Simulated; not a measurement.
# Charge state −1 of Lu_Li in LiF (Fm-3m)

One charge state (−1) of a substitutional impurity in LiF (Fm-3m), run in a cell of 54 host atoms with 1 Li taken out and 1 Lu put in.

Main program and level: unnamed code; plane-wave PAW DFT, PBEsol; relaxation and single points of a defect supercell at fixed charge in a uniform background.

### Step 1. Starting point

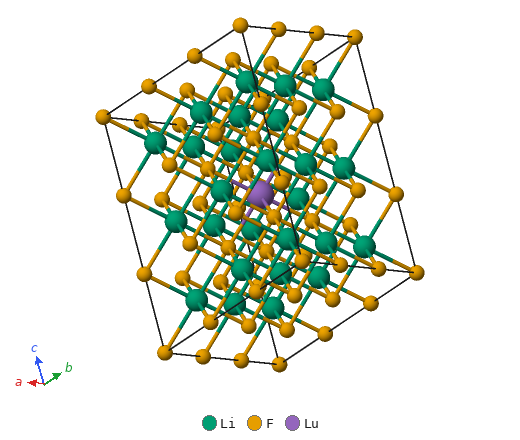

The cell as given, slightly off an axis (lithium teal, fluorine orange, lutetium purple). Bonds to atoms that aren't drawn are left out. Some periodic images of atoms are drawn too.

The cell holds 54 atoms: 26 Li, 27 F and 1 Lu. Cell: a = 8.499 Å, b = 8.499 Å, c = 8.499 Å, α = 60.0°, β = 60.0°, γ = 60.0°. It derives from LiF (space group Fm-3m). Nearest the centre at fractional (0.667, 0.667, 0.333): Lu51 at 0.00 Å, F28 at 2.00 Å, F34 at 2.00 Å, F32 at 2.00 Å, F44 at 2.00 Å, F46 at 2.00 Å, F50 at 2.00 Å, Li13 at 2.83 Å. The cell carries charge −1.

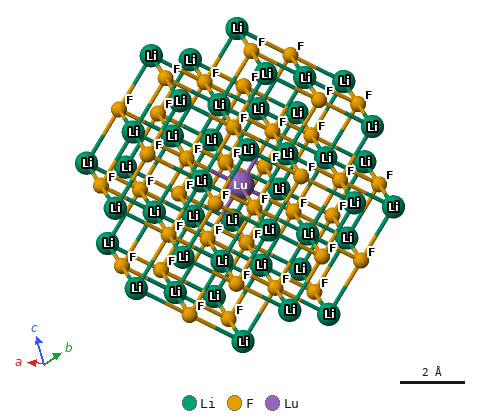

The atoms within 5 Å of the centre.

Coordinates:

```xyz
54
Lattice="0.0000 6.0099 6.0099 6.0099 0.0000 6.0099 6.0099 6.0099 0.0000" Properties=species:S:1:pos:R:3 pbc="T T T"
Li    0.0000    0.0000    0.0000
F     2.0033    2.0033    2.0033
Li    2.0033    2.0033    0.0000
F     4.0066    4.0066    2.0033
Li    4.0066    4.0066    0.0000
F     6.0099    6.0099    2.0033
Li    2.0033    0.0000    2.0033
F     4.0066    2.0033    4.0066
Li    4.0066    2.0033    2.0033
F     6.0099    4.0066    4.0066
Li    6.0099    4.0066    2.0033
F     8.0132    6.0099    4.0066
Li    4.0066    0.0000    4.0066
F     6.0099    2.0033    6.0099
Li    6.0099    2.0033    4.0066
F     8.0132    4.0066    6.0099
Li    8.0132    4.0066    4.0066
F    10.0165    6.0099    6.0099
Li    0.0000    2.0033    2.0033
F     2.0033    4.0066    4.0066
Li    2.0033    4.0066    2.0033
F     4.0066    6.0099    4.0066
Li    4.0066    6.0099    2.0033
F     6.0099    8.0132    4.0066
Li    2.0033    2.0033    4.0066
F     4.0066    4.0066    6.0099
Li    4.0066    4.0066    4.0066
F     6.0099    6.0099    6.0099
Li    6.0099    6.0099    4.0066
F     8.0132    8.0132    6.0099
Li    4.0066    2.0033    6.0099
F     6.0099    4.0066    8.0132
Li    6.0099    4.0066    6.0099
F     8.0132    6.0099    8.0132
Li    8.0132    6.0099    6.0099
F    10.0165    8.0132    8.0132
Li    0.0000    4.0066    4.0066
F     2.0033    6.0099    6.0099
Li    2.0033    6.0099    4.0066
F     4.0066    8.0132    6.0099
Li    4.0066    8.0132    4.0066
F     6.0099   10.0165    6.0099
Li    2.0033    4.0066    6.0099
F     4.0066    6.0099    8.0132
Li    4.0066    6.0099    6.0099
F     6.0099    8.0132    8.0132
Li    6.0099    8.0132    6.0099
F     8.0132   10.0165    8.0132
Li    4.0066    4.0066    8.0132
F     6.0099    6.0099   10.0165
Lu    6.0099    6.0099    8.0132
F     8.0132    8.0132   10.0165
Li    8.0132    8.0132    8.0132
F    10.0165   10.0165   10.0165
```

Screening for the image-charge correction: ε∞ = 2.09, ε0 = 9.46, from a response run on this crystal (DFPT, PBEsol) at that run's own cell.

The cell's shortest repeat is 8.5 Å.

The total moment is held at 1 μB.

### Step 2. Relaxation, PBEsol

Random displacements of about 0.05 Å break the site symmetry at the start, so that the relaxation can reach a distorted minimum if there is one. Forces are taken at one point at (¼, ¼, ¼). The cell holds 1 electron more than the neutral one, with a uniform background that keeps it neutral on the whole. The electron count is odd, so at least one spin is unpaired; this run locks the moment at 1 μB.

Contents of qm1_M1.relax/input.yaml:

```yaml
crystal:
  lattice:
    - [0.0, 2.00329385, 2.00329385]
    - [2.00329385, 0.0, 2.00329385]
    - [2.00329385, 2.00329385, 0.0]
  atoms:
    - { symbol: Li, position: [0.0, 0.0, 0.0] }
    - { symbol: F, position: [0.5, 0.5, 0.5] }
  supercell: [3, 3, 3]
  defects: [{ substitution: { at: 50, symbol: Lu } }]
total_charge: -1
basis:
  ecutwfc: 420
  xc_grid: 2
hamiltonian:
  xc: pbesol
  pseudopotentials: { kind: paw, paw: { folder: soft_1 }, xc_functional: pbe }
kpoints:
  mp_grid: { grid: [1, 1, 1], shift: [0.25, 0.25, 0.25] }
magnetization:
  spin_polarized: true
  initial_magnetization: 1
  spin_locking: { lock_magnetization: hard }
scf:
  occupations: { method: fixed }
  max_iter: 60
output:
  forces: true
  charged_corrections: { epsilon: 2.09, static_epsilon: 9.46 }
relax:
  f_tol: 0.02
  max_steps: 80
  random_displacement: { amplitude: 0.05, seed: 57 }
checkpoint:
  write: "../qm1_M1.relax.run"
  compress: false
  write_wavefunctions: true
  write_every: 100000
```

Command:

```sh
dft run input.yaml --threads 4 --pin off --max-ram 7536MiB --backend cpu --events-out ev --progress --plain --runs-dir out
```

Numbers of over 12 decimals in the logs are rounded to 6 here.

Log:

```text
[... repeated set-up lines and file paths are left out, and long positions are rounded to six places ...]
Engine: dft, aarch64-unknown-linux-gnu
Pseudopotentials: kind: paw
Pseudopotential: Li, paw, valence charge 3, recommended cutoff 420 eV (normal), soft_1/Li.paw
Pseudopotential: F, paw, valence charge 7, recommended cutoff 420 eV (normal), soft_1/F.paw
Pseudopotential: Lu, paw, valence charge 25, recommended cutoff 420 eV (normal), soft_1/Lu.paw
Functional definition: PBEsol
  exchange = pbesol_x
  correlation = pbesol_c
Crystal: 54 atoms, lattice volume = 434.138 Å³
Basis set: ecut = 420 eV, 8441 PW (Γ), exchange–correlation on 120×120×120 points (8 copies of the dense FFT grid, shifted against one another)
Bands: 201, of which v1, the nominal top of the filled ones, is band 147 counted from 1 (146 counted from 0)
Symmetry: 1 space group operations
k-points: 1
Non-local potential: Li, projectors of the file, l = 0: 3, l = 1: 2, l = 2: 1
Non-local potential: F, projectors of the file, l = 0: 2, l = 1: 2, l = 2: 1
Non-local potential: Lu, projectors of the file, l = 0: 3, l = 1: 2, l = 2: 2, l = 3: 3
PAW form: soft (Blöchl's): semilocal exchange-correlation on the pseudo side does not see the compensation charge
PAW frozen core: F, regenerated for the run's functional, and the local potential with it (the file was generated under x = pbe(κ = 0.804, μ = 0.219515), c = pbe(β = 0.066725))
PAW frozen core: Lu, regenerated for the run's functional, and the local potential with it (the file was generated under x = pbe(κ = 0.804, μ = 0.219515), c = pbe(β = 0.066725))
PAW one-centre angular grid: Li, 110 points (default); XC on 64 Gauss nodes
PAW one-centre angular grid: F, 110 points (default); XC on 64 Gauss nodes
PAW one-centre angular grid: Lu, 590 points (default); XC on 64 Gauss nodes
Initial density: superposition of atomic densities (chi_scale 0.1, normalization cell, long waves kept (reshape's long-wave potential 0.67 eV rms))
Starting moments: Σ|m| = 1 μB on 54 of 54 sites
Initial wavefunctions: pseudopotential atomic-orbital guess
Functional: x = pbesol(κ = 0.804, μ = 0.123457), c = pbesol(β = 0.046)
SCF iter   1: F=—  HF=-41654.964038 eV  |F-HF|=—  |Δ(HF+E_count)|=         —  Δρ=1.21e-1 (↑1.16e-1 ↓1.21e-1)  dr2=5.31e2  dr2_m=3.02e-1  M=1.000 μB ∫|m|=1.032 μB  β_m=0.30  ethr=3.10e-3  ⟨swp⟩=4.0  Hψ=1296  notcnv=0  defer=102
preconditioner: auto → Resta (q_TF=auto, 2.555 Å⁻¹)  ε∞=3.0  [insulator: Δε(μ)=0.081 eV  Ē_g=18.431 eV  n_scr=112 (ndim 8)  ℏωp=26.4 eV  f_vac=0.000  ε∞_Penn≈3.0]
spin=Collinear: Resta preconditioning applied to the charge; magnetization (m = ρ↑ − ρ↓) channel mixes plain (no charge-response kernel on spin).
SCF iter   2: F=—  HF=-41572.710562 eV  |F-HF|=—  |Δ(HF+E_count)|=    8.23e1  Δρ=3.84e-2 (↑3.84e-2 ↓3.56e-2)  dr2=3.62e1  dr2_m=2.71e-1  M=1.000 μB ∫|m|=1.068 μB  β_m=0.33  ethr=3.10e-3  ⟨swp⟩=4.0  Hψ=912  notcnv=0  defer=105
SCF iter   3: F=—  HF=-41563.512025 eV  |F-HF|=—  |Δ(HF+E_count)|=    9.20e0  Δρ=2.01e-2 (↑1.96e-2 ↓2.01e-2)  dr2=3.68e0  dr2_m=7.39e-2  M=1.000 μB ∫|m|=1.051 μB  β_m=0.35  ethr=3.10e-3  ⟨swp⟩=3.0  Hψ=897  notcnv=0  defer=104
SCF iter   4: F=—  HF=-41563.503678 eV  |F-HF|=—  |Δ(HF+E_count)|=   8.35e-3  Δρ=1.12e-2 (↑1.05e-2 ↓1.12e-2)  dr2=1.06e0  dr2_m=2.21e-2  M=1.000 μB ∫|m|=1.048 μB  β_m=0.61  ethr=1.26e-3  ⟨swp⟩=2.5  Hψ=718  notcnv=0  defer=104
SCF iter   5: F=—  HF=-41564.386232 eV  |F-HF|=—  |Δ(HF+E_count)|=   8.83e-1  Δρ=4.80e-3 (↑4.80e-3 ↓4.09e-3)  dr2=3.19e-1  dr2_m=7.15e-3  M=1.000 μB ∫|m|=1.042 μB  β_m=0.80  ethr=3.62e-4  ⟨swp⟩=3.5  Hψ=1024  notcnv=0  defer=103
SCF iter   6: F=—  HF=-41564.495110 eV  |F-HF|=—  |Δ(HF+E_count)|=   1.09e-1  Δρ=7.12e-3 (↑7.12e-3 ↓4.14e-3)  dr2=3.27e-1  dr2_m=3.83e-2  M=1.000 μB ∫|m|=1.098 μB  β_m=0.71  ethr=1.09e-4  ⟨swp⟩=4.5  Hψ=612  notcnv=0  defer=105
SCF iter   7: F=—  HF=-41564.441322 eV  |F-HF|=—  |Δ(HF+E_count)|=   5.38e-2  Δρ=6.02e-3 (↑6.02e-3 ↓1.14e-3)  dr2=1.19e-1  dr2_m=3.97e-2  M=1.000 μB ∫|m|=1.156 μB  β_m=0.85  ethr=1.09e-4  ⟨swp⟩=3.5  Hψ=724  notcnv=0  defer=105
SCF iter   8: F=—  HF=-41564.461051 eV  |F-HF|=—  |Δ(HF+E_count)|=   1.97e-2  Δρ=3.30e-3 (↑3.30e-3 ↓9.60e-4)  dr2=3.96e-2  dr2_m=1.07e-2  M=1.000 μB ∫|m|=1.166 μB  β_m=0.93  ethr=4.04e-5  ⟨swp⟩=3.0  Hψ=719  notcnv=0  defer=105
SCF iter   9: F=—  HF=-41564.467711 eV  |F-HF|=—  |Δ(HF+E_count)|=   6.66e-3  Δρ=1.91e-3 (↑1.91e-3 ↓1.61e-3)  dr2=2.79e-2  dr2_m=2.65e-3  M=1.000 μB ∫|m|=1.187 μB  β_m=0.78  ethr=1.35e-5  ⟨swp⟩=5.0  Hψ=630  notcnv=0  defer=105
SCF iter  10: F=—  HF=-41564.463996 eV  |F-HF|=—  |Δ(HF+E_count)|=   3.71e-3  Δρ=6.00e-4 (↑6.00e-4 ↓3.71e-4)  dr2=3.69e-3  dr2_m=1.46e-4  M=1.000 μB ∫|m|=1.177 μB  β_m=0.73  ethr=9.53e-6  ⟨swp⟩=3.5  Hψ=720  notcnv=0  defer=105
SCF iter  11: F=—  HF=-41564.463862 eV  |F-HF|=—  |Δ(HF+E_count)|=   1.34e-4  Δρ=4.74e-4 (↑4.74e-4 ↓1.08e-4)  dr2=1.14e-3  dr2_m=1.82e-4  M=1.000 μB ∫|m|=1.175 μB  β_m=0.74  ethr=1.26e-6  ⟨swp⟩=3.0  Hψ=603  notcnv=0  defer=105
SCF iter  12: F=—  HF=-41564.463776 eV  |F-HF|=—  |Δ(HF+E_count)|=   8.61e-5  Δρ=1.73e-4 (↑1.73e-4 ↓3.86e-5)  dr2=1.43e-4  dr2_m=2.49e-5  M=1.000 μB ∫|m|=1.174 μB  β_m=0.87  ethr=3.90e-7  ⟨swp⟩=3.0  Hψ=601  notcnv=0  defer=105
SCF iter  13: F=—  HF=-41564.463765 eV  |F-HF|=—  |Δ(HF+E_count)|=   1.08e-5  Δρ=2.11e-4 (↑2.11e-4 ↓4.24e-5)  dr2=1.70e-4  dr2_m=4.46e-5  M=1.000 μB ∫|m|=1.174 μB  β_m=0.74  ethr=4.88e-8  ⟨swp⟩=3.0  Hψ=604  notcnv=0  defer=105
SCF iter  14: F=—  HF=-41564.463770 eV  |F-HF|=—  |Δ(HF+E_count)|=   4.49e-6  Δρ=8.25e-5 (↑8.25e-5 ↓1.15e-5)  dr2=2.49e-5  dr2_m=6.70e-6  M=1.000 μB ∫|m|=1.174 μB  β_m=0.72  ethr=4.88e-8  ⟨swp⟩=2.5  Hψ=646  notcnv=0  defer=105
SCF iter  15: F=—  HF=-41564.463771 eV  |F-HF|=—  |Δ(HF+E_count)|=   1.25e-6  Δρ=1.52e-5 (↑1.52e-5 ↓4.52e-6)  dr2=1.04e-6  dr2_m=2.06e-7  M=1.000 μB ∫|m|=1.174 μB  β_m=0.76  ethr=3.41e-9  ⟨swp⟩=4.0  Hψ=1262  notcnv=0
SCF iter  16: F=-41564.463771 eV  HF=-41564.463771 eV  |F-HF|=1.43e-7  |Δ(HF+E_count)|=   7.12e-8  Δρ=6.02e-6 (↑6.02e-6 ↓3.92e-6)  dr2=2.32e-7  dr2_m=2.30e-8  M=1.000 μB ∫|m|=1.174 μB  ethr=3.56e-10  ⟨swp⟩=3.0  Hψ=969  notcnv=0
SCF 1 converged in 16 iterations: F = -41564.463771 eV  dr2 = 2.32e-7
  greatest PAW one-centre occupation: 1.000 electrons in one spin orbital (limit 2), on the Li atom at site 14 (counted from 0), in its partial waves of l = 0
relax step   1: F+E_penalty+E_count = -41564.46377103 eV  Δ(F+E_penalty+E_count) = +0.000e0 eV  max|allowed force component| = 4.531e0 eV/Å  Δτ_max = 0.0000 Å  (16 SCF iters, dr2 threshold 1.00e-5 eV, accepted)
[...]
SCF iter   3: F=—  HF=-41569.025454 eV  |F-HF|=—  |Δ(HF+E_count)|=   1.54e-2  Δρ=6.83e-4 (↑6.60e-4 ↓6.83e-4)  dr2=3.94e-3  dr2_m=6.97e-5  M=1.000 μB ∫|m|=1.074 μB  β_m=0.72  ethr=3.15e-5  ⟨swp⟩=3.0  Hψ=608  notcnv=0  defer=105
SCF iter   4: F=—  HF=-41569.028179 eV  |F-HF|=—  |Δ(HF+E_count)|=   2.73e-3  Δρ=4.15e-4 (↑4.15e-4 ↓4.03e-4)  dr2=1.60e-3  dr2_m=1.32e-5  M=1.000 μB ∫|m|=1.074 μB  β_m=0.66  ethr=1.34e-6  ⟨swp⟩=3.0  Hψ=606  notcnv=0  defer=105
SCF iter   5: F=—  HF=-41569.027807 eV  |F-HF|=—  |Δ(HF+E_count)|=   3.72e-4  Δρ=8.37e-5 (↑8.37e-5 ↓7.31e-5)  dr2=7.27e-5  dr2_m=3.77e-6  M=1.000 μB ∫|m|=1.074 μB  β_m=0.56  ethr=5.47e-7  ⟨swp⟩=2.0  Hψ=603  notcnv=0  defer=105
SCF iter   6: F=—  HF=-41569.028408 eV  |F-HF|=—  |Δ(HF+E_count)|=   6.01e-4  Δρ=4.90e-5 (↑4.90e-5 ↓4.38e-5)  dr2=2.50e-5  dr2_m=1.98e-6  M=1.000 μB ∫|m|=1.074 μB  β_m=0.62  ethr=2.48e-8  ⟨swp⟩=3.0  Hψ=709  notcnv=0  defer=97
SCF iter   7: F=—  HF=-41569.028417 eV  |F-HF|=—  |Δ(HF+E_count)|=   8.67e-6  Δρ=2.75e-5 (↑2.75e-5 ↓2.09e-5)  dr2=8.08e-6  dr2_m=5.36e-7  M=1.000 μB ∫|m|=1.074 μB  β_m=0.73  ethr=8.55e-9  ⟨swp⟩=3.0  Hψ=611  notcnv=0  defer=102
SCF iter   8: F=—  HF=-41569.028419 eV  |F-HF|=—  |Δ(HF+E_count)|=   2.03e-6  Δρ=6.15e-6 (↑6.15e-6 ↓6.14e-6)  dr2=5.57e-7  dr2_m=2.21e-8  M=1.000 μB ∫|m|=1.074 μB  β_m=0.79  ethr=2.76e-9  ⟨swp⟩=2.0  Hψ=599  notcnv=0  defer=103
SCF iter   9: F=—  HF=-41569.028419 eV  |F-HF|=—  |Δ(HF+E_count)|=   5.86e-8  Δρ=3.89e-6 (↑3.89e-6 ↓3.79e-6)  dr2=1.51e-7  dr2_m=3.57e-9  M=1.000 μB ∫|m|=1.074 μB  β_m=0.73  ethr=3.41e-11  ⟨swp⟩=4.0  Hψ=1262  notcnv=0
iter 10 did not close the SCF: its close was put off for a magnetic moment that had not settled (scf_convergence_deferred on its scf_iter line)
SCF iter  10: F=-41569.028419 eV  HF=-41569.028419 eV  |F-HF|=7.71e-10  |Δ(HF+E_count)|=   1.99e-8  Δρ=1.22e-6 (↑1.22e-6 ↓1.06e-6)  dr2=1.23e-8  dr2_m=1.97e-9  M=1.000 μB ∫|m|=1.074 μB  β_m=0.82  ethr=3.41e-11  ⟨swp⟩=4.0  Hψ=999  notcnv=0
iter 11 did not close the SCF: its close was put off for a magnetic moment that had not settled (scf_convergence_deferred on its scf_iter line)
SCF iter  11: F=-41569.028419 eV  HF=-41569.028419 eV  |F-HF|=1.64e-9  |Δ(HF+E_count)|=   7.58e-9  Δρ=6.23e-7 (↑6.23e-7 ↓4.51e-7)  dr2=1.49e-9  dr2_m=7.87e-10  M=1.000 μB ∫|m|=1.074 μB  β_m=0.91  ethr=4.19e-12  ⟨swp⟩=1.0  Hψ=1009  notcnv=0
SCF iter  12: F=-41569.028419 eV  HF=-41569.028419 eV  |F-HF|=2.04e-10  |Δ(HF+E_count)|=   4.25e-9  Δρ=3.74e-7 (↑3.74e-7 ↓3.09e-7)  dr2=6.63e-10  dr2_m=2.47e-10  M=1.000 μB ∫|m|=1.074 μB  ethr=1.00e-12  ⟨swp⟩=1.0  Hψ=1010  notcnv=0
SCF 18 converged in 12 iterations: F = -41569.028419 eV  dr2 = 6.63e-10
relax step  18: F+E_penalty+E_count = -41569.02841876 eV  Δ(F+E_penalty+E_count) = -2.507e-3 eV  max|allowed force component| = 1.944e-2 eV/Å  Δτ_max = 0.0198 Å  (12 SCF iters, accepted)
NSCF: frozen V_eff on 1 k-points
the band table was solved once a step of the walk had ended and its energy, with any forces and stress, was formed, with the checks that follow a solve (1812 applications of the Hamiltonian). They found nothing against the state; [...]
SCF converged after 12 iterations
Stability checked in part: among states of this total moment the steps that led to this state did not find it unstable. No probe was made; neither looks for a lower state of another moment (fixed_total_moment; see scf.lower_state_search)
Magnetization: 1.0000 μB (147.0000 up, 146.0000 down)
Absolute magnetization: 1.0854 μB (∫|ρ↑−ρ↓|, with the PAW one-centre terms)
Spin contamination: 0.0080 ħ² per cell (⟨S²⟩ above its minimum at these occupations)
Per-site moments (μB) at R_I (Å): [(-3.5184114439344144e-5, 0.755693), (-3.514335839740489e-5, 0.767718), (0.000509088, 0.751650), [... 51 left out ...]
Free energy (F): -41569.028419 eV
Harris-Foulkes:  -41569.028419 eV  (|F-HF|=2.04e-10)
Internal energy: -41569.028419 eV  (E = F + TS)
E sigma→0 (E₀):  -41569.028419 eV
Fermi energy:    10.261814 (↑ 10.261814, ↓ 9.580988) eV
--- Per-component energies (eV) ---
  E_band       = -2970.247022
  E_kinetic    = 6269.298071
  E_local      = -25362.161584  (includes V_loc(G=0)·N_el)
  E_nonlocal   = 2555.196859
  E_hartree    = 9476.458772
  E_xc         = -2530.625929
  E_vxc        = -3255.613453  (∫ρ·V_xc dr)
  E_paw        = -13248.823900  (= ΣΔE_a)
  E_vpaw       = -2129.911187  (= ΣTr[D̂ρ^β])
  E_aug_tail   = 0.025921  (compensation charges beyond the density's cutoff)
  E_ewald      = -18730.734465
  E_core_change = 2.337836  (= ΣΔE_core)
  E_smearing   = -0.000000  (= −TS)
  E_closure    = -0.000000  (closes the sum)
  E_deformation_potential = -16.764426  (in the stress; not in F)
  Σ components = -41569.028419   (vs F -41569.028419, Δ=0.00e0)
--- Forces (eV/Å), atoms counted from 1 ---
  atom   1  Li     0.00276427     0.00053593     0.00012803
  atom   2  F      0.00697914    -0.00946306    -0.00098362
  [... 25 atoms left out ...]
  atom  28  F     -0.00229986    -0.00503270    -0.00405538
  [... 3 atoms left out ...]
  atom  32  F     -0.00171456    -0.00287158    -0.00442393
  [... 1 atom left out ...]
  atom  34  F      0.00304017    -0.00221318     0.00801556
  atom  35  Li     0.00520949    -0.00656944    -0.00662495
  [... 8 atoms left out ...]
  atom  44  F      0.00013808     0.00851143    -0.00300182
  [... 1 atom left out ...]
  atom  46  F     -0.00543469     0.00352478     0.00027055
  atom  47  Li     0.01129043    -0.00266647     0.00609945
  [... 2 atoms left out ...]
  atom  50  F     -0.00394640    -0.00310172    -0.00301754
  atom  51  Lu     0.01282852     0.01424057    -0.01016989
  [... 1 atom left out ...]
  atom  53  Li    -0.00675245    -0.00213021    -0.00549568
  [... 1 atom left out ...]
  max |Σ_I F_I| component: 2.57e-5 eV/Å
--- Charged-cell corrections in eV (Makov–Payne, q = -1.000 e, ε = 9.460) ---
  F (periodic)     = -41569.028419  (uncorrected; the corrections below are reported, never added to it)
  E_corr1          = +0.290309  (monopole, q²α_M/2εL)
  F Makov-Payne    = -41568.738109  (F + E_corr1; no measured alignment; for a localised charge, not one spread in a band: unchecked)
  no potential alignment in this run, which stands beside a crystal: run the host's input off dft write-host-input, and read the two finished runs by dft place-levels (neither reads a slab, a wire or a sheet, whose cell leaves a vacuum)
--- Band table (eV) ---
  k-point 0 ↑: bands = ["-47.4085", "-38.5361", "-38.5083", "-38.4705", [... 193 left out ...] "19.1642", "19.3618", "19.5595", "19.7140"]
  k-point 0 ↓: bands = ["-47.2615", "-38.5375", "-38.5089", "-38.4709", [... 193 left out ...] "19.2426", "19.3825", "19.6042", "19.7587"]
--- Relaxed structure (18 steps of the walk, 14 accepted, 0 SCFs on fresh bases) ---
  F+E_penalty+E_count = -41569.02841876 eV   max|allowed force component| = 1.944e-2 eV/Å
  atoms:
    - { symbol: Li, position: [0.009860, 0.004896, -0.011282] }
    - { symbol: F, position: [0.170351, 0.163953, 0.157833] }
    [... 25 atoms left out ...]
    - { symbol: F, position: [0.457650, 0.506200, 0.497308] }
    [... 3 atoms left out ...]
    - { symbol: F, position: [0.477864, 0.841336, 0.164696] }
    [... 1 atom left out ...]
    - { symbol: F, position: [0.426212, 0.855299, 0.508012] }
    - { symbol: Li, position: [0.321122, 0.658727, 0.681915] }
    [... 8 atoms left out ...]
    - { symbol: F, position: [0.854367, 0.485766, 0.153517] }
    [... 1 atom left out ...]
    - { symbol: F, position: [0.941592, 0.491570, 0.411916] }
    - { symbol: Li, position: [0.659504, 0.316238, 0.703663] }
    [... 2 atoms left out ...]
    - { symbol: F, position: [0.870198, 0.840278, 0.137468] }
    - { symbol: Lu, position: [0.672501, 0.655104, 0.372829] }
    [... 1 atom left out ...]
    - { symbol: Li, position: [0.651149, 0.649910, 0.710763] }
    [... 1 atom left out ...]
```

The job ended after 4.2 min (4 threads of Arm Neoverse V1, shared host; peak memory 1.3 GiB).

(Part 1 of 2 ends here.)

[Logs are printed without paths, hosts, clocks, repeated set-up lines and the standing remarks that a program may print on its own settings, such as how far it seeks lower states.]

[Hosts, paths, dates, database ids (printed as entryN), source tags and the programs' standing remarks are cut or masked in the printed files.]

[A defect's name tells the site on which it was built; relaxed atoms can leave that site.]

[For some hosts the program warned that the k-mesh of the response run may be too coarse for force constants and the static dielectric constant; such warnings are not shown here.]
